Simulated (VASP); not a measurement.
# EuZn2P2: the band gap up a ladder of functionals, part 3 of 8

Wanted: bands and gap of EuZn2P2 from one functional after another. The start is a computed cell from the Materials Project.

VASP 6.6.1, plane waves and PAW; the level of theory is named at each step.

So far, gap on the k-mesh (eV): step 2 (magnetic order: ferromagnetic) 0.0910.

### 4. Magnetic order: antiferromagnetic, q = (1/2, 1/2, 1/2)

Level of this step: PBEsol, DFT+U (Eu f 6 eV), spin-polarised from an antiferromagnetic start; plane waves and PAW (Eu, Zn, P) (VASP).

Next, a pattern with opposite moments, which needs a doubled cell; q is given in the reciprocal vectors of the primitive cell.

INCAR reads:

```
SYSTEM = EuZn2P2
PREC = Accurate
ENCUT = 450
EDIFF = 1E-06
NELM = 150
ISMEAR = -1
SIGMA = 0.05
LREAL = .FALSE.
ALGO = Normal
GGA = PS
NBANDS = 68
ISPIN = 2
MAGMOM = 7 -7 0 0 0 0 0 0 0 0
LDAU = .TRUE.
LDAUTYPE = 2
LDAUL = 3 -1 -1
LDAUU = 6 0 0
LDAUJ = 0 0 0
LDAUPRINT = 1
LASPH = .TRUE.
LMAXMIX = 6
AMIX = 0.2
BMIX = 1E-04
AMIX_MAG = 0.8
BMIX_MAG = 1E-04
LORBIT = 11
LWAVE = .FALSE.
LCHARG = .FALSE.
KPAR = 8
ISIF = 2
```

POSCAR reads:

```
EuZn2P2
1.0
    8.1283762370      0.0000000000      0.0000000000
    2.0320940592      3.5196901564      0.0000000000
    4.0641881185      0.0000000000      6.9107270400
Eu Zn P
2 4 4
Direct
    0.0000000000      0.0000000000      0.0000000000
    0.5000000000      0.0000000000      0.0000000000
    0.9836959550      0.3333333300      0.3659414300
    0.4836959550      0.3333333300      0.3659414300
    0.5163040450      0.6666666700      0.6340585700
    0.0163040450      0.6666666700      0.6340585700
    0.8017835800      0.3333333300      0.7297661800
    0.3017835800      0.3333333300      0.7297661800
    0.6982164200      0.6666666700      0.2702338200
    0.1982164200      0.6666666700      0.2702338200
```

KPOINTS reads:

```
Automatic mesh
0
Gamma
6 6 6
0 0 0
```

The projector-augmented-wave data sets are Eu, Zn and P (PBE family, release 64).

On the command line:

```console
> mpirun -np 8 vasp_std
```

What it wrote:

```text
[... set-up lines as in an earlier step ...]
 entering main loop
       N       E                     dE             d eps       ncg     rms          rms(c)
DAV:   1     0.818123806891E+03    0.81812E+03   -0.36470E+04 27688   0.482E+03
DAV:   2     0.180722373707E+03   -0.63740E+03   -0.56326E+03 23620   0.610E+02
DAV:   3    -0.185506244236E+02   -0.19927E+03   -0.19011E+03 22860   0.242E+02
DAV:   4    -0.448887208980E+02   -0.26338E+02   -0.25969E+02 30192   0.905E+01
DAV:   5    -0.490663807576E+02   -0.41777E+01   -0.41628E+01 36244   0.316E+01    0.814E+01
DAV:   6    -0.582936625072E+02   -0.92273E+01   -0.14153E+01 32968   0.473E+01    0.395E+01
DAV:   7    -0.586280435094E+02   -0.33438E+00   -0.54868E+00 35856   0.274E+01    0.223E+01
DAV:   8    -0.585221463486E+02    0.10590E+00   -0.95629E-01 35480   0.109E+01    0.153E+01
DAV:   9    -0.584733677213E+02    0.48779E-01   -0.34102E-01 34248   0.103E+01    0.911E+00
DAV:  10    -0.584983174727E+02   -0.24950E-01   -0.27170E-01 32752   0.386E+00    0.506E+00
DAV:  11    -0.584923401111E+02    0.59774E-02   -0.60319E-02 36432   0.237E+00    0.479E+00
DAV:  12    -0.584948504677E+02   -0.25104E-02   -0.31601E-02 31344   0.610E-01    0.309E+00
DAV:  13    -0.584932184860E+02    0.16320E-02   -0.11411E-02 35424   0.916E-01    0.346E+00
DAV:  14    -0.584930506921E+02    0.16779E-03   -0.60914E-03 31244   0.375E-01    0.247E+00
DAV:  15    -0.584931931750E+02   -0.14248E-03   -0.16306E-03 34808   0.272E-01    0.991E-01
DAV:  16    -0.584932433569E+02   -0.50182E-04   -0.53706E-04 30532   0.106E-01    0.390E-01
DAV:  17    -0.584932464942E+02   -0.31372E-05   -0.24531E-04 34508   0.117E-01    0.120E-01
DAV:  18    -0.584932507365E+02   -0.42423E-05   -0.90951E-05 29648   0.495E-02    0.783E-02
DAV:  19    -0.584932536605E+02   -0.29240E-05   -0.33974E-05 32248   0.408E-02    0.352E-02
DAV:  20    -0.584932549035E+02   -0.12430E-05   -0.11453E-05 25060   0.200E-02    0.208E-02
DAV:  21    -0.584932545215E+02    0.38202E-06   -0.25757E-06 17544   0.202E-02
   1 F= -.58493255E+02 E0= -.58492977E+02  d E =-.554404E-03  mag=     0.0000
```

It took 4.9 min on 8 MPI ranks of AMD EPYC 9R45, shared host; peak memory 9.1 GiB.

From OUTCAR (step 4):

```text
  LATTYP: Found a body centered orthorhombic cell.
 ALAT       =     4.0641881185
 B/A-ratio  =     1.7320508076
 C/A-ratio  =     3.4007909272

 Subroutine GETGRP returns: Found  4 space group operations
 (whereof  4 operations were pure point group operations)

The static configuration has the point symmetry C_2h.

 Found     68 irreducible k-points:

   k-points           NKPTS =     68   k-points in BZ     NKDIM =     68   number of bands    NBANDS=     68

   dimension x,y,z NGX =    56 NGY =   28 NGZ =   56
   dimension x,y,z NGXF=   112 NGYF=   56 NGZF=  112

   ENCUT  =  450.0 eV  33.07 Ry    5.75 a.u.  14.06  7.03 13.87*2*pi/ulx,y,z

   NELECT =     102.0000    total number of electrons

atom =   1  type =  1  l = 3

 onsite density matrix

spin component  1

  0.9689  0.0002 -0.0000 -0.0004  0.0000 -0.0001  0.0000
  0.0002  0.9719  0.0002  0.0002  0.0036  0.0000  0.0001
 -0.0000  0.0002  0.9694 -0.0000 -0.0003  0.0038 -0.0003
 -0.0004  0.0002 -0.0000  0.9748  0.0000 -0.0001  0.0000
  0.0000  0.0036 -0.0003  0.0000  0.9698  0.0002 -0.0002
 -0.0001  0.0000  0.0038 -0.0001  0.0002  0.9719  0.0003
  0.0000  0.0001 -0.0003  0.0000 -0.0002  0.0003  0.9743

spin component  2

  0.0013 -0.0000  0.0000  0.0010 -0.0000  0.0000 -0.0000
 -0.0000  0.0026 -0.0000 -0.0000 -0.0004 -0.0000 -0.0000
  0.0000 -0.0000  0.0013  0.0000  0.0000 -0.0004 -0.0000
  0.0010 -0.0000  0.0000  0.0012 -0.0000  0.0000 -0.0000
 -0.0000 -0.0004  0.0000 -0.0000  0.0013 -0.0000 -0.0000
  0.0000 -0.0000 -0.0004  0.0000 -0.0000  0.0026 -0.0000
 -0.0000 -0.0000 -0.0000 -0.0000 -0.0000 -0.0000  0.0008

 occupancies and eigenvectors

  o =  0.0002  v =  0.0000  0.0000  0.0000  0.0000  0.0000  0.0000  0.0000 -0.6769  0.0010 -0.0033  0.7360  0.0057 -0.0006  0.0000      0.0000  0.0000  0.0000  0.0000  0.0000  0.0000  0.0000  0.0000  0.0000  0.0000  0.0000  0.0000  0.0000  0.0000
  o =  0.0007  v =  0.0000  0.0000  0.0000  0.0000  0.0000  0.0000  0.0000  0.0000  0.0074  0.0397 -0.0000  0.0229  0.0128  0.9988      0.0000  0.0000  0.0000  0.0000  0.0000  0.0000  0.0000  0.0000  0.0000  0.0000  0.0000  0.0000  0.0000  0.0000
  o =  0.0012  v =  0.0000  0.0000  0.0000  0.0000  0.0000  0.0000  0.0000 -0.0000 -0.1478 -0.8263  0.0000 -0.4771 -0.2559  0.0481      0.0000  0.0000  0.0000  0.0000  0.0000  0.0000  0.0000  0.0000  0.0000  0.0000  0.0000  0.0000  0.0000  0.0000
  o =  0.0012  v =  0.0000  0.0000  0.0000  0.0000  0.0000  0.0000  0.0000 -0.0181 -0.2381  0.4806 -0.0075 -0.8325  0.1375 -0.0000      0.0000  0.0000  0.0000  0.0000  0.0000  0.0000  0.0000  0.0000  0.0000  0.0000  0.0000  0.0000  0.0000  0.0000
  o =  0.0022  v =  0.0000  0.0000  0.0000  0.0000  0.0000  0.0000  0.0000 -0.7337 -0.0584 -0.0192 -0.6750  0.0332  0.0337  0.0000      0.0000  0.0000  0.0000  0.0000  0.0000  0.0000  0.0000  0.0000  0.0000  0.0000  0.0000  0.0000  0.0000  0.0000
  o =  0.0028  v =  0.0000  0.0000  0.0000  0.0000  0.0000  0.0000  0.0000 -0.0559  0.8306  0.1365 -0.0505 -0.2363 -0.4795 -0.0000      0.0000  0.0000  0.0000  0.0000  0.0000  0.0000  0.0000  0.0000  0.0000  0.0000  0.0000  0.0000  0.0000  0.0000
  o =  0.0028  v =  0.0000  0.0000  0.0000  0.0000  0.0000  0.0000  0.0000 -0.0000 -0.4776  0.2563 -0.0000  0.1479 -0.8272  0.0006      0.0000  0.0000  0.0000  0.0000  0.0000  0.0000  0.0000  0.0000  0.0000  0.0000  0.0000  0.0000  0.0000  0.0000
  o =  0.9664  v = -0.0000 -0.2912  0.7023  0.0000  0.4055 -0.5043  0.0571  0.0000  0.0000  0.0000  0.0000  0.0000  0.0000  0.0000      0.0000  0.0000  0.0000  0.0000  0.0000  0.0000  0.0000  0.0000  0.0000  0.0000  0.0000  0.0000  0.0000  0.0000
  o =  0.9672  v =  0.0832 -0.5262 -0.3948  0.0185  0.6839  0.3038 -0.0000  0.0000  0.0000  0.0000  0.0000  0.0000  0.0000  0.0000      0.0000  0.0000  0.0000  0.0000  0.0000  0.0000  0.0000  0.0000  0.0000  0.0000  0.0000  0.0000  0.0000  0.0000
  o =  0.9689  v =  0.9935  0.0170  0.0456  0.0650 -0.0789 -0.0098  0.0000  0.0000  0.0000  0.0000  0.0000  0.0000  0.0000  0.0000      0.0000  0.0000  0.0000  0.0000  0.0000  0.0000  0.0000  0.0000  0.0000  0.0000  0.0000  0.0000  0.0000  0.0000
  o =  0.9743  v = -0.0000 -0.0156 -0.0801  0.0000 -0.0462 -0.0270  0.9952  0.0000  0.0000  0.0000  0.0000  0.0000  0.0000  0.0000      0.0000  0.0000  0.0000  0.0000  0.0000  0.0000  0.0000  0.0000  0.0000  0.0000  0.0000  0.0000  0.0000  0.0000
  o =  0.9745  v =  0.0592  0.6479 -0.2885 -0.3224  0.4996 -0.3741  0.0000  0.0000  0.0000  0.0000  0.0000  0.0000  0.0000  0.0000      0.0000  0.0000  0.0000  0.0000  0.0000  0.0000  0.0000  0.0000  0.0000  0.0000  0.0000  0.0000  0.0000  0.0000
  o =  0.9748  v = -0.0000 -0.4062 -0.5004  0.0000 -0.2889 -0.7035 -0.0791  0.0000  0.0000  0.0000  0.0000  0.0000  0.0000  0.0000      0.0000  0.0000  0.0000  0.0000  0.0000  0.0000  0.0000  0.0000  0.0000  0.0000  0.0000  0.0000  0.0000  0.0000
  o =  0.9749  v =  0.0498 -0.2303  0.0939 -0.9442 -0.1626  0.1330 -0.0000  0.0000  0.0000  0.0000  0.0000  0.0000  0.0000  0.0000      0.0000  0.0000  0.0000  0.0000  0.0000  0.0000  0.0000  0.0000  0.0000  0.0000  0.0000  0.0000  0.0000  0.0000

atom =   2  type =  1  l = 3

 onsite density matrix

spin component  1

spin component  2

 occupancies and eigenvectors

[...]
o =  0.9743  v =  0.0000  0.0000  0.0000  0.0000  0.0000  0.0000  0.0000 -0.0000 -0.0156 -0.0801  0.0000 -0.0462 -0.0270  0.9952      0.0000  0.0000  0.0000  0.0000  0.0000  0.0000  0.0000  0.0000  0.0000  0.0000  0.0000  0.0000  0.0000  0.0000
  o =  0.9745  v =  0.0000  0.0000  0.0000  0.0000  0.0000  0.0000  0.0000  0.0592  0.6479 -0.2885 -0.3224  0.4996 -0.3741  0.0000      0.0000  0.0000  0.0000  0.0000  0.0000  0.0000  0.0000  0.0000  0.0000  0.0000  0.0000  0.0000  0.0000  0.0000
  o =  0.9748  v =  0.0000  0.0000  0.0000  0.0000  0.0000  0.0000  0.0000 -0.0000 -0.4062 -0.5004  0.0000 -0.2889 -0.7035 -0.0791      0.0000  0.0000  0.0000  0.0000  0.0000  0.0000  0.0000  0.0000  0.0000  0.0000  0.0000  0.0000  0.0000  0.0000
  o =  0.9749  v =  0.0000  0.0000  0.0000  0.0000  0.0000  0.0000  0.0000  0.0498 -0.2303  0.0939 -0.9442 -0.1626  0.1330 -0.0000      0.0000  0.0000  0.0000  0.0000  0.0000  0.0000  0.0000  0.0000  0.0000  0.0000  0.0000  0.0000  0.0000  0.0000

 E-fermi :   4.2007

 spin component 1
 k-point     1 :       0.0000    0.0000    0.0000
  band No.  band energies     occupation
    ...
     47       3.2794      1.00000
     48       3.2859      1.00000
     49       4.0173      0.97510
     50       4.0275      0.96963
     51       4.0372      0.96340
     52       4.5578      0.00079
     53       4.7485      0.00002
     54       5.3229      0.00000
     55       5.5910      0.00000
     56       5.8450      0.00000
    ...

 k-point     2 :       0.1667    0.0000    0.0000
  band No.  band energies     occupation
    ...
     47       3.1091      1.00000
     48       3.2667      1.00000
     49       3.5312      1.00000
     50       3.7344      0.99991
     51       3.7491      0.99988
     52       4.6963      0.00005
     53       5.0700      0.00000
     54       5.6997      0.00000
     55       5.9467      0.00000
     56       6.3199      0.00000
    ...

 k-point     3 :       0.1667    0.0000    0.1667
  band No.  band energies     occupation
    ...
     47       3.2182      1.00000
     48       3.2771      1.00000
     49       3.4126      1.00000
     50       3.8890      0.99804
     51       3.9145      0.99674
     52       4.6379      0.00016
     53       5.1289      0.00000
     54       5.6284      0.00000
     55       5.6790      0.00000
     56       6.0897      0.00000
    ...

 k-point     4 :       0.3333    0.0000    0.0000
  band No.  band energies     occupation
    ...
     47       3.0615      1.00000
     48       3.2016      1.00000
     49       3.2179      1.00000
     50       3.3292      1.00000
     51       3.3362      1.00000
     52       4.7977      0.00001
     53       5.2579      0.00000
     54       6.0570      0.00000
     55       6.4868      0.00000
     56       6.7217      0.00000
    ...

  Total       -1.9986120     -1.9690978     -1.4527834      0.0255601     -0.0014112      0.0024443
  in kB      -16.1959754    -15.9568035    -11.7727923      0.2071289     -0.0114355      0.0198074
  external PRESSURE =     -14.6418571 kB  Pullay stress =       0.0000000 kB

  energy-cutoff  :      450.00
  volume of cell :      197.71
      direct lattice vectors                 reciprocal lattice vectors
     8.128376237  0.000000000  0.000000000     0.123025801 -0.071028980 -0.072351288
     2.032094059  3.519690156  0.000000000     0.000000000  0.284115918  0.000000000
     4.064188118  0.000000000  6.910727040     0.000000000  0.000000000  0.144702575

 POSITION                                       TOTAL-FORCE (eV/Angst)
 -----------------------------------------------------------------------------------
      0.00000      0.00000      0.00000         0.000000     -0.000000      0.000000
      4.06419      0.00000      0.00000         0.000000     -0.000000     -0.000000
     10.16047      1.17323      2.52892        -0.000726      0.000419      0.051759
      6.09628      1.17323      2.52892        -0.000726      0.000419      0.051759
      8.12838      2.34646      4.38181         0.000726     -0.000419     -0.051759
      4.06419      2.34646      4.38181         0.000726     -0.000419     -0.051759
     10.16047      1.17323      5.04321        -0.001412      0.000815     -0.001497
      6.09628      1.17323      5.04321        -0.001412      0.000815     -0.001497
      8.12838      2.34646      1.86751         0.001412     -0.000815      0.001497
      4.06419      2.34646      1.86751         0.001412     -0.000815      0.001497
 -----------------------------------------------------------------------------------
    total drift:                                0.000000      0.000000     -0.000000

  FREE ENERGIE OF THE ION-ELECTRON SYSTEM (eV)
  ---------------------------------------------------
  free  energy   TOTEN  =       -58.4932545215 eV

  energy  without entropy=      -58.4927001179  energy(sigma->0) =      -58.49297732

 total charge
# of ion       s       p       d       f       tot
--------------------------------------------------
    1        2.030   5.746   0.314   6.804  14.894
    2        2.030   5.746   0.314   6.804  14.894
    3        0.549   0.491   9.758   0.000  10.798
    4        0.549   0.491   9.758   0.000  10.798
    5        0.549   0.491   9.758   0.000  10.798
    6        0.549   0.491   9.758   0.000  10.798
    7        1.015   1.504   0.000   0.000   2.520
    8        1.015   1.504   0.000   0.000   2.520
    9        1.015   1.504   0.000   0.000   2.520
   10        1.015   1.504   0.000   0.000   2.520
--------------------------------------------------
tot         10.318  19.471  39.660  13.607  83.056

 magnetization (x)
# of ion       s       p       d       f       tot
--------------------------------------------------
    1       -0.011  -0.102   0.051   6.782   6.721
    2        0.011   0.102  -0.051  -6.782  -6.721
    3        0.000   0.003   0.000   0.000   0.003
    4       -0.000  -0.003  -0.000   0.000  -0.003
    5       -0.000  -0.003  -0.000   0.000  -0.003
    6        0.000   0.003   0.000   0.000   0.003
    7        0.002   0.008   0.000   0.000   0.010
    8       -0.002  -0.008   0.000   0.000  -0.010
    9       -0.002  -0.008   0.000   0.000  -0.010
   10        0.002   0.008   0.000   0.000   0.010
--------------------------------------------------
tot          0.000   0.000   0.000   0.000   0.000

[... 6 further parts left out ...]
```

Numbers from this step:

- irreducible k-points: 68
- symmetry operations: 4
- free energy (TOTEN): -58.4933 eV
- energy at zero smearing: -58.4930 eV
- Fermi energy: 4.201 eV
- pressure: -1.464 GPa
- conduction bottom at k: 0, 0, 0.5
- gap on the k-mesh: 0.3508 eV
- least direct gap on the k-mesh: 0.5206 eV

Force by atom:

```tsv
atom	x (eV/Å)	y (eV/Å)	z (eV/Å)	size
Eu1	0.0000	0.0000	0.0000	0.0000
Eu2	0.0000	0.0000	0.0000	0.0000
Zn3	-0.0007	0.0004	0.0518	0.0518
Zn4	-0.0007	0.0004	0.0518	0.0518
Zn5	0.0007	-0.0004	-0.0518	0.0518
Zn6	0.0007	-0.0004	-0.0518	0.0518
P7	-0.0014	0.0008	-0.0015	0.0022
P8	-0.0014	0.0008	-0.0015	0.0022
P9	0.0014	-0.0008	0.0015	0.0022
P10	0.0014	-0.0008	0.0015	0.0022
```

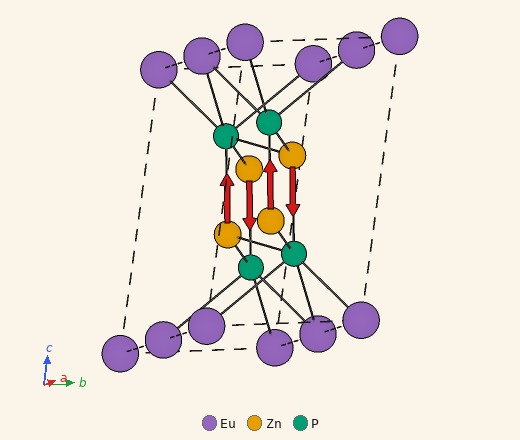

Force as arrows, the longest 0.0518 eV/Å. Bonds to atoms that aren't drawn are left out. Some periodic images of atoms are drawn too.

The energy lies -1.1 meV an atom from the first pattern. The run ends antiferromagnetic with a largest moment of 6.72 μB, and the mesh shows a gap of 0.35 eV.

[end of part 3 of 8]

[Lines on the potential files, build, host, timing and source positions are cut from VASP's logs without a mark.]

[Logs are printed without paths, hosts, clocks, repeated set-up lines and the standing remarks that a program may print on its own settings, such as how far it seeks lower states.]

[Hosts, paths, dates, database ids (printed as entryN), source tags and the programs' standing remarks are cut or masked in the printed files.]

[A measured line is paired with the nearest computed mode of its activity, which favours agreement.]

[In band tables of VASP the shares of atoms and orbitals are scaled to a sum of 1 inside the atoms' spheres.]
